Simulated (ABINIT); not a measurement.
# How the form of the self-energy moves the gap of SrTiO3 (Tausonite)

How much does the gap of SrTiO3 (Tausonite) depend on the approximation to the self-energy?

Calculated with ABINIT 10.8.3; PBE and many-body steps on it, plane waves.

**Experimental background.**

- Gap 3.77 eV: direct gap (M0 critical point); spectroscopic ellipsometry, second-derivative fit; 300 K; bulk crystal (commercial single crystal) (“Optical probe of ferroelectric order in bulk and thin film perovskite titanates”, 2013, arxiv:1309.1245).

Most raw output is cut from this account.

## (1) Set-up

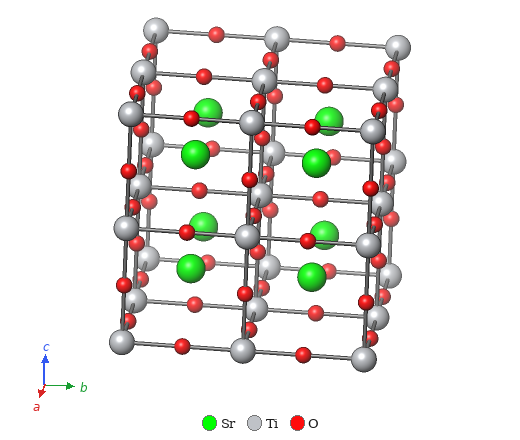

The cell as given, slightly off an axis (strontium green, titanium light grey, oxygen red). 2×2×2 cells are drawn. Some periodic images of atoms are drawn too.

The cell and positions come from the Crystallography Open Database and are kept as given unless a step says otherwise.

## (2) Empty states on the mesh, 4×4×4 mesh, 205 bands

This step: ABINIT 10.8.3; DFT, PBE, plane waves, norm-conserving pseudopotentials.

The sums over transitions need many empty states on a uniform mesh; this step solves for them.

run.abi

```
acell 3*1.0 Angstrom
rprim 
  3.905280000000 0.000000000000 0.000000000000
  0.000000000000 3.905280000000 0.000000000000
  0.000000000000 0.000000000000 3.905280000000
ntypat 3
znucl 38 22 8
natom 5
typat 1 2 3 3 3
xred 
  0.500000000000 0.500000000000 0.500000000000
  0.000000000000 0.000000000000 0.000000000000
  0.500000000000 0.000000000000 0.000000000000
  0.000000000000 0.500000000000 0.000000000000
  0.000000000000 0.000000000000 0.500000000000
pp_dirpath "pseudos"
pseudos "Sr.upf, Ti.upf, O.upf"
ecut 38
ngkpt 4 4 4
nshiftk 1
shiftk 0 0 0
kptopt 1
chksymbreak 0
irdden 1
istwfk *1
nband 205
prtvol 0
optdriver 6
gwr_task "HDIAGO"
paral_kgb 0
occopt 1
indata_prefix "in"
outdata_prefix "out"
tmpdata_prefix "tmp"
```

Launch:

```console
$ OMP_NUM_THREADS=1 mpirun -n 8 abinit run.abi > log
```

Wall time 1.8 min (8 MPI ranks of Arm Neoverse V2, shared host); peak memory 9.2 GiB; 14 min of CPU time.

This step gave:

```yaml
gap: 1.908 eV
k_of_the_valence_top: 0.5, 0.5, 0.5
k_of_the_conduction_bottom: 0, 0, 0
least_direct_gap: 2.263 eV
k_points_computed: 10
lowest_point_of_the_top_converged_band_above_the_valence_top: 107.3398 eV
```

On this mesh the gap is 1.908 eV.

The density comes from a self-consistent run that is not shown.

## (3) Screening, 4×4×4 mesh, 197 bands, screening to 190.5 eV

The RPA dielectric matrix is built and inverted for each q.

This step: RPA screening on PBE, plane waves, norm-conserving pseudopotentials.

run.abi: that of step 2 with these lines changed.

```diff
@@ -23,10 +23,11 @@
 chksymbreak 0
-irdden 1
 istwfk *1
-nband 205
-prtvol 0
-optdriver 6
-gwr_task "HDIAGO"
-paral_kgb 0
 occopt 1
+irdwfk 1
+optdriver 3
+nband 197
+ecuteps 7
+inclvkb 2
+awtr 1
+symchi 1
 indata_prefix "in"
```

The job ended after 82 s (8 MPI ranks; peak memory 2.4 GiB; 11 min of CPU time).

This step gave:

* ε∞ with local fields, on this mesh, along the program's q direction: 6.391
* the same without local fields: 6.776
* plasma frequency: 30.43 eV
* plane waves in the screening matrix: 365

Local fields lower ε∞ by 6 %. On a Γ-centred mesh this coarse the value itself is usually too large, while a short band sum pulls it down.

## (4) G0W0, Godby-Needs plasmon pole

The self-energy is evaluated for the states that the input lists, and the levels follow from it, in one-shot runs by the linearised quasiparticle equation.

This step: G0W0 on PBE, plane waves, norm-conserving pseudopotentials.

run.abi: that of step 3 with these lines changed.

```diff
@@ -26,8 +26,17 @@
 irdwfk 1
-optdriver 3
+optdriver 4
 nband 197
+gwcalctyp 0
+ecutsigx 38
+symsigma 1
+nkptgw 2
+kptgw 
+  0.5000000000 0.5000000000 0.5000000000
+  0.0000000000 0.0000000000 0.0000000000
+bdgw 
+  18 23
+  18 23
 ecuteps 7
-inclvkb 2
-awtr 1
-symchi 1
+irdscr 1
+ppmodel 1
 indata_prefix "in"
```

Run time: 19 s. Hardware: 8 MPI ranks; peak memory 2.4 GiB; 2.5 min of CPU time.

This step gave:

| Quantity | Value |
| --- | --- |
| G0W0 gap on the points computed | 3.479 eV |
| starting gap on the mesh | 1.908 eV |
| k of the valence top | 0.5, 0.5, 0.5 |
| k of the conduction bottom | 0, 0, 0 |
| Z at the valence top | 0.767 |
| Z at the conduction bottom | 0.781 |
| least direct G0W0 gap on the computed points | 3.852 eV |

The gap on the mesh goes from 1.91 eV to 3.48 eV, a correction of +1.57 eV.

## (5) G0W0, Hybertsen-Louie plasmon pole

run.abi: that of step 4 with these lines changed.

```diff
@@ -40,3 +40,3 @@
 irdscr 1
-ppmodel 1
+ppmodel 2
 indata_prefix "in"
```

The job ended after 18 s (8 MPI ranks; peak memory 2.3 GiB).

Numbers from this step:

```yaml
g0w0_gap_on_the_points_computed: 4.208 eV
starting_gap_on_the_mesh: 1.908 eV
k_of_the_valence_top: 0.5, 0.5, 0.5
k_of_the_conduction_bottom: 0, 0, 0
z_at_the_valence_top: 0.831
z_at_the_conduction_bottom: 0.85
least_direct_g0w0_gap_on_the_computed_points: 4.544 eV
```

Against G0W0 in ABINIT (4×4×4 mesh, 197 bands, screening to 190.5 eV, Godby-Needs plasmon pole), the gap moves by +0.729 eV.

## (6) G0W0, von der Linden-Horsch plasmon pole

run.abi: that of step 5 with these lines changed.

```diff
@@ -40,3 +40,3 @@
 irdscr 1
-ppmodel 2
+ppmodel 3
 indata_prefix "in"
```

Elapsed: 10 s, on 8 MPI ranks; peak memory 2.1 GiB.

Numbers from this step:

```yaml
g0w0_gap_on_the_points_computed: 3.621 eV
starting_gap_on_the_mesh: 1.908 eV
k_of_the_valence_top: 0.5, 0.5, 0.5
k_of_the_conduction_bottom: 0, 0, 0
least_direct_g0w0_gap_on_the_computed_points: 3.990 eV
```

Against G0W0 in ABINIT (4×4×4 mesh, 197 bands, screening to 190.5 eV, Godby-Needs plasmon pole), the gap moves by +0.142 eV.

## (7) G0W0, Engel-Farid plasmon pole

run.abi: that of step 6 with these lines changed.

```diff
@@ -40,3 +40,3 @@
 irdscr 1
-ppmodel 3
+ppmodel 4
 indata_prefix "in"
```

Elapsed: 10 s, on 8 MPI ranks; peak memory 2.1 GiB; 79 s of CPU time.

This step gave:

```
G0W0 gap on the points computed              : 3.600 eV
starting gap on the mesh                     : 1.908 eV
k of the valence top                         : 0.5, 0.5, 0.5
k of the conduction bottom                   : 0, 0, 0
least direct G0W0 gap on the computed points : 3.982 eV
```

Against G0W0 in ABINIT (4×4×4 mesh, 197 bands, screening to 190.5 eV, Godby-Needs plasmon pole), the gap moves by +0.121 eV.

## (8) One-shot SEX

This step: one-shot SEX on PBE, plane waves, norm-conserving pseudopotentials.

run.abi: that of step 7 with these lines changed.

```diff
@@ -28,3 +28,3 @@
 nband 197
-gwcalctyp 0
+gwcalctyp 6
 ecutsigx 38
@@ -40,3 +40,2 @@
 irdscr 1
-ppmodel 4
 indata_prefix "in"
```

The job ended after 3.6 s (8 MPI ranks; peak memory 1.6 GiB; 28 s of CPU time).

Numbers from this step:

| Property | Result |
| --- | --- |
| quasiparticle gap on the points computed | 3.240 eV |
| starting gap on the mesh | 1.908 eV |
| k of the valence top | 0.5, 0.5, 0.5 |
| k of the conduction bottom | 0, 0, 0 |
| least direct quasiparticle gap on the computed points | 3.552 eV |

Against G0W0 in ABINIT (4×4×4 mesh, 197 bands, screening to 190.5 eV, Godby-Needs plasmon pole), the gap moves by −0.239 eV.

## (9) One-shot COHSEX

This step: one-shot COHSEX on PBE, plane waves, norm-conserving pseudopotentials.

run.abi: that of step 8 with these lines changed.

```diff
@@ -28,3 +28,3 @@
 nband 197
-gwcalctyp 6
+gwcalctyp 7
 ecutsigx 38
```

Run time: 3.6 s. Hardware: 8 MPI ranks; peak memory 1.6 GiB; 28 s of CPU time.

Numbers from this step:

| Item | Value |
| --- | --- |
| quasiparticle gap on the points computed | 4.098 eV |
| starting gap on the mesh | 1.908 eV |
| k of the valence top | 0.5, 0.5, 0.5 |
| k of the conduction bottom | 0, 0, 0 |
| least direct quasiparticle gap on the computed points | 4.51 eV |

Against G0W0 in ABINIT (4×4×4 mesh, 197 bands, screening to 190.5 eV, Godby-Needs plasmon pole), the gap moves by +0.619 eV.

## (10) One-shot Hartree-Fock

This step: one-shot Hartree-Fock on PBE, plane waves, norm-conserving pseudopotentials.

run.abi: that of step 9 with these lines changed.

```diff
@@ -27,4 +27,4 @@
 optdriver 4
-nband 197
-gwcalctyp 7
+nband 24
+gwcalctyp 5
 ecutsigx 38
@@ -38,4 +38,4 @@
   18 23
-ecuteps 7
-irdscr 1
+ixc_sigma 40
+fftgw 31
 indata_prefix "in"
```

Elapsed: 3.3 s, on 8 MPI ranks; peak memory 1.5 GiB.

This step gave:

```
quasiparticle gap on the points computed              : 14.33 eV
starting gap on the mesh                              : 1.908 eV
k of the valence top                                  : 0.5, 0.5, 0.5
k of the conduction bottom                            : 0, 0, 0
least direct quasiparticle gap on the computed points : 14.52 eV
```

Against G0W0 in ABINIT (4×4×4 mesh, 197 bands, screening to 190.5 eV, Godby-Needs plasmon pole), the gap moves by +10.855 eV.

## (11) Screening, 4×4×4 mesh, 197 bands, screening to 190.5 eV

This step: RPA screening on PBE, plane waves, norm-conserving pseudopotentials.

run.abi: that of step 10 with these lines changed.

```diff
@@ -26,16 +26,11 @@
 irdwfk 1
-optdriver 4
-nband 24
-gwcalctyp 5
-ecutsigx 38
-symsigma 1
-nkptgw 2
-kptgw 
-  0.5000000000 0.5000000000 0.5000000000
-  0.0000000000 0.0000000000 0.0000000000
-bdgw 
-  18 23
-  18 23
-ixc_sigma 40
-fftgw 31
+optdriver 3
+nband 197
+ecuteps 7
+inclvkb 2
+awtr 1
+symchi 1
+gwcalctyp 1
+nfreqre 0
+nfreqim 16
 indata_prefix "in"
```

Run time: 5.4 min. Hardware: 8 MPI ranks; peak memory 2.8 GiB; 43 min of CPU time.

This step gave:

| Item | Value |
| --- | --- |
| ε∞ with local fields, on this mesh, along the program's q direction | 6.391 |
| the same without local fields | 6.776 |
| plasma frequency | 30.43 eV |
| plane waves in the screening matrix | 365 |

## (12) G0W0, analytic continuation

This step: G0W0 on PBE, plane waves, norm-conserving pseudopotentials.

run.abi: that of step 11 with these lines changed.

```diff
@@ -26,11 +26,18 @@
 irdwfk 1
-optdriver 3
+optdriver 4
 nband 197
+gwcalctyp 1
+ecutsigx 38
+symsigma 1
+nkptgw 2
+kptgw 
+  0.5000000000 0.5000000000 0.5000000000
+  0.0000000000 0.0000000000 0.0000000000
+bdgw 
+  18 23
+  18 23
 ecuteps 7
-inclvkb 2
-awtr 1
-symchi 1
-gwcalctyp 1
-nfreqre 0
-nfreqim 16
+irdscr 1
+nomegasi 12
+omegasimax 25 eV
 indata_prefix "in"
```

It took 14 s on 8 MPI ranks; peak memory 2.7 GiB; 1.8 min of CPU time.

This step gave:

* G0W0 gap on the points computed: 3.416 eV
* starting gap on the mesh: 1.908 eV
* k of the valence top: 0.5, 0.5, 0.5
* k of the conduction bottom: 0, 0, 0
* least direct G0W0 gap on the computed points: 3.81 eV

Against G0W0 in ABINIT (4×4×4 mesh, 197 bands, screening to 190.5 eV, Godby-Needs plasmon pole), the gap moves by −0.063 eV.

## (13) The runs together

Times are wall times on 8 MPI ranks of Arm Neoverse V2, shared host, good to a factor of about two. A run's time includes the screening step that it read.

```csv
run,mesh,bands,screening cutoff (eV),DFT gap (eV),gap on the mesh (eV),direct (eV),ε∞ used,time
"G0W0, Godby-Needs plasmon pole",4×4×4,197,190.5,1.908,3.479,3.852,6.39,1.7 min
"G0W0, Hybertsen-Louie plasmon pole",4×4×4,197,190.5,1.908,4.208,4.544,6.39,100 s
"G0W0, von der Linden-Horsch plasmon pole",4×4×4,197,190.5,1.908,3.621,3.990,6.39,92 s
"G0W0, Engel-Farid plasmon pole",4×4×4,197,190.5,1.908,3.600,3.982,6.39,92 s
one-shot SEX,4×4×4,197,190.5,1.908,3.240,3.552,6.39,85 s
one-shot COHSEX,4×4×4,197,190.5,1.908,4.098,4.510,6.39,86 s
one-shot Hartree-Fock,4×4×4,-,-,1.908,14.334,14.520,-,3.3 s
"G0W0, analytic continuation",4×4×4,197,190.5,1.908,3.416,3.810,6.39,5.6 min
```

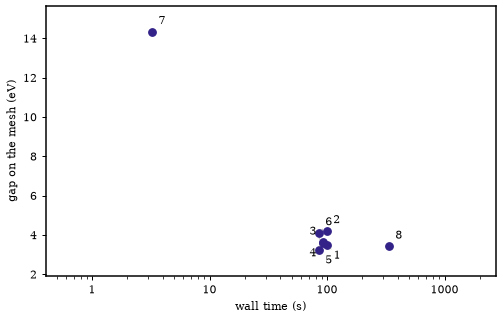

Result against wall time. Points are numbered: 1 G0W0, Godby-Needs plasmon ; 2 G0W0, Hybertsen-Louie plas; 3 G0W0, von der Linden-Horsc; 4 G0W0, Engel-Farid plasmon ; 5 one-shot SEX; 6 one-shot COHSEX; 7 one-shot Hartree-Fock; 8 G0W0, analytic continuatio.

## (14) What came out

```
G0W0, Godby-Needs plasmon pole           : 3.479 eV
G0W0, Hybertsen-Louie plasmon pole       : 4.208 eV
G0W0, von der Linden-Horsch plasmon pole : 3.621 eV
G0W0, Engel-Farid plasmon pole           : 3.600 eV
one-shot SEX                             : 3.240 eV
one-shot COHSEX                          : 4.098 eV
one-shot Hartree-Fock                    : 14.334 eV
G0W0, analytic continuation              : 3.416 eV
known limits                             : not at the basis limit; no spin-orbit coupling; coarse k mesh
```

What this shows: G0W0, Hybertsen-Louie plasmon pole: +0.729 eV against G0W0, Godby-Needs plasmon pole. G0W0, von der Linden-Horsch plasmon pole: +0.142 eV against G0W0, Godby-Needs plasmon pole. G0W0, Engel-Farid plasmon pole: +0.121 eV against G0W0, Godby-Needs plasmon pole. One-shot SEX: −0.239 eV against G0W0, Godby-Needs plasmon pole. One-shot COHSEX: +0.619 eV against G0W0, Godby-Needs plasmon pole. One-shot Hartree-Fock: +10.855 eV against G0W0, Godby-Needs plasmon pole. G0W0, analytic continuation: −0.063 eV against G0W0, Godby-Needs plasmon pole. Bare exchange alone opens the gap to 14.33 eV; against G0W0, correlation takes back 10.85 eV. Against experiment, by G0W0, Godby-Needs plasmon pole: the direct gap of 3.85 eV lies +0.08 eV from the measured 3.77 eV (direct, 300 K, 2013). An exciton line or allowed optical edge lies below the quasiparticle gap by the binding energy; a forbidden edge can push the onset above it. These are gaps on the mesh, at modest bands and cutoff. The calculation has static nuclei and no excitons; a measured gap holds zero-point and thermal motion, which mostly lowers it. Bands and cutoff are finite, so the gap is not at the basis limit. The miss can reach some tenths of an eV and take either sign; the mesh is an error of its own. In the G0W0 runs levels were corrected at 2 k points alone, so a gap called «on the mesh» is the least over those, and an edge elsewhere would be missed. The 4×4×4 mesh is coarse for this cell, which bears on the long-range parts of exchange and screening. This is the ideal cubic cell; many perovskites, halides above all, are cubic only on average, and local tilts or off-centring can widen the gap. The many-body steps are scalar-relativistic: spin-orbit coupling is not in them.

[Paths, hosts, dates, memory and timing lines, banners, echoed tables and standing remarks are left out of the program output.]

[Logs are printed without paths, hosts, clocks, repeated set-up lines and the standing remarks that a program may print on its own settings, such as how far it seeks lower states.]

[Runs of the session that timed out or met a known fault of the program may be left out.]

[Hosts, paths, dates, database ids (printed as entryN), source tags and the programs' standing remarks are cut or masked in the printed files.]

[G0W0 gaps are taken among the corrected bands and points alone; a level outside them can change the order at an edge.]

[Where the unnamed code stands beside ABINIT at settings called matched, ABINIT's density can come from a denser mesh and the files from another edition; pairs whose starting gaps differed by over 0.03 eV were left out, so agreement reads better than it is.]
